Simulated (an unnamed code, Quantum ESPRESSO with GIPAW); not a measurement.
# Which form of MgO? 25Mg NMR of its polymorphs

All values are calculated: GIPAW with PBEsol, plane-wave PAW files from pslibrary 1.0.0 recipes, without spin-orbit coupling and without the macroscopic shape term, which differs by a few ppm between crystals (Quantum ESPRESSO with GIPAW, a patched development version); field gradients by the unnamed code, PAW set soft_2.

Some cells are computed entries of the Materials Project and may be hypothetical forms.

3 structures of MgO from crystal databases, some of which may be hypothetical or stable only far from ambient conditions:

| form | space group | atoms in the primitive cell | its edges (Å) | geometry | Mg sites |
| --- | --- | --- | --- | --- | --- |
| A | P6_3mc | 4 | 3.30, 3.30, 5.02 | atoms and cell relaxed | MgO4 (2 atoms) |
| B | P6_3/mmc | 4 | 3.49, 3.49, 4.18 | atoms relaxed | MgO5 (2 atoms) |
| C | Pm-3n | 12 | 5.64, 5.64, 5.64 | atoms relaxed | MgO4 (6 atoms) |

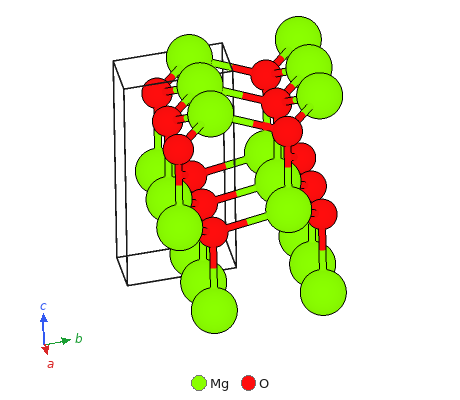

Form A (magnesium green, oxygen red). 3×2×1 cells are drawn. Some periodic images of atoms are drawn too.

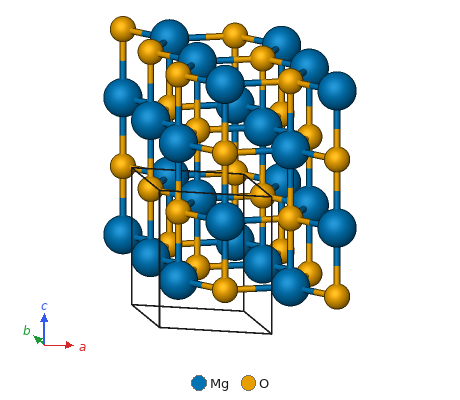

Form B (magnesium blue, oxygen orange). 2×3×2 cells are drawn.

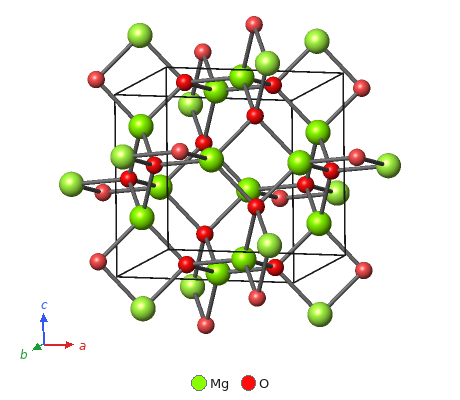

Form C (magnesium green, oxygen red). Some periodic images of atoms are drawn too.

One of them gives these 25Mg lines:

| σ_iso (ppm) | relative area | span (ppm) | \|C_Q\| (MHz) | η_Q |
| --- | --- | --- | --- | --- |
| 498.8 | 1 | 19.6 | 3.15 | 0.00 |

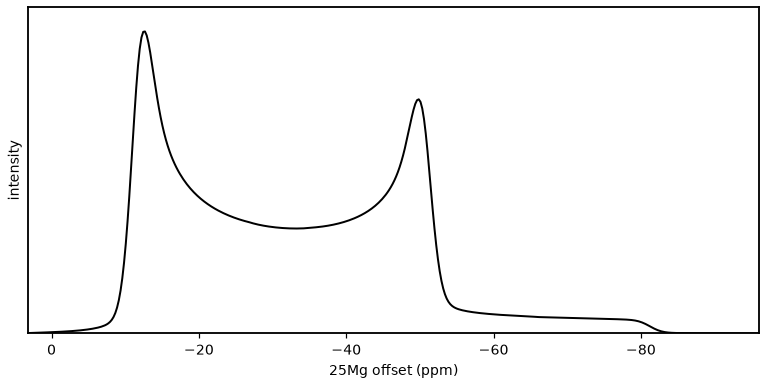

Simulated spectrum: 25Mg fast MAS, 16.4 T (42.8 MHz), central transition to second order, lines broadened by 3 ppm; the axis counts ppm from the isotropic position of the most shielded site, as −Δσ; rigid lattice, with dipolar and J couplings and satellite transitions left out. Most prominent maxima (ppm: height): -12.7: 1.00, -49.9: 0.78.

**Question.** Which form is it?

Form A (P6_3mc). The calculated lines of all forms:

| form | σ_iso (ppm) | relative area | span (ppm) | \|C_Q\| (MHz) | η_Q |
| --- | --- | --- | --- | --- | --- |
| A | 498.8 | 1 | 19.6 | 3.15 | 0.00 |
| B | 510.2 | 1 | 35.3 | 0.72 | 0.00 |
| C | 505.4 | 1 | 37.8 | 10.65 | 0.00 |

What tells it apart: from B, the quadrupolar coupling (3.15 against 0.72 MHz, means over sites by area); from C, the quadrupolar coupling (3.15 against 10.65 MHz, means over sites by area).

Measured cost of this study's runs, whether or not they are used above (PBEsol, MgO), on shared hosts:

| program | run | atoms | k-mesh | cutoff | hardware | wall time |
| --- | --- | --- | --- | --- | --- | --- |
| unnamed code | SCF and fields at the nuclei | 12 | 4×4×4 | 420 eV | 4 threads of AMD EPYC 9R45 (Zen 5) | 0.64 s |
| unnamed code | SCF and fields at the nuclei | 4 | 7×7×6 | 420 eV | 4 threads of Arm Neoverse V1 | 0.56 s |
| unnamed code | SCF and fields at the nuclei | 4 | 6×6×4 | 420 eV | 2 threads of Arm Neoverse V2 | 0.99 s |

Each time is that of one step. Some steps read the files of earlier runs, which need not all be listed here.

[Hosts, paths, dates, database ids (printed as entryN), source tags and the programs' standing remarks are cut or masked in the printed files.]

[This study's Quantum ESPRESSO runs used a patched development version (8.0dev).]
